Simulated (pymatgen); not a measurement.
# MnCO₃: X-ray powder diffraction

MnCO₃ is trigonal, space group R3̄c (No. 167). What is shown is a simulation from the crystal structure: Co Kα₁ radiation (1.7890 Å), from 5° to 75°, kinematic theory, B factors of 1.0 to 1.4 Å². Lines under 1 % of the strongest are left out.

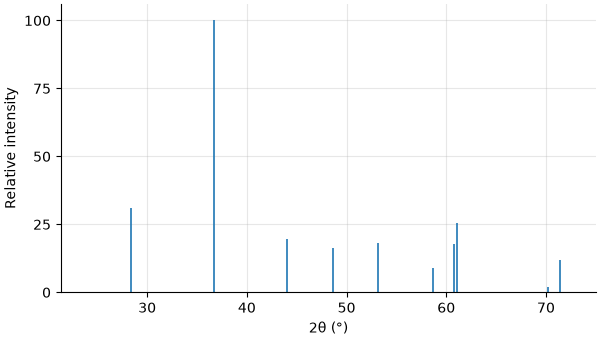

## Exercises

1. What d belongs to the highest line, at 2θ = 36.71°?
2. Where would the line at 61.08° stand with Cr Kα radiation (2.291 Å)?
3. (110) stands at 44.02° and (104) at 36.71°. What are a and c of this trigonal cell?

## Answers

1. d = λ / (2 sin θ) = 1.7890 / (2 × sin 18.355°) = 2.841 Å; the planes are (104).
2. The spacing stays at 1.760 Å, so sin θ = 2.291 / (2 × 1.760) = 0.6509 and 2θ = 81.2°.
3. (110) gives a = d√(4(h² + hk + k²)/3) = 2.386 × 2.000 = 4.77 Å. With it (104), at d = 2.841 Å, leaves l²/c² = 1/d² − 4(h² + hk + k²)/(3a²) = 0.0654 Å⁻², so c = 15.64 Å.

Cost of the run (pymatgen, X-ray powder pattern, MnCO3): 2.7 s of wall time on 1 thread of Intel Xeon 6975P-C (Granite Rapids), shared host.
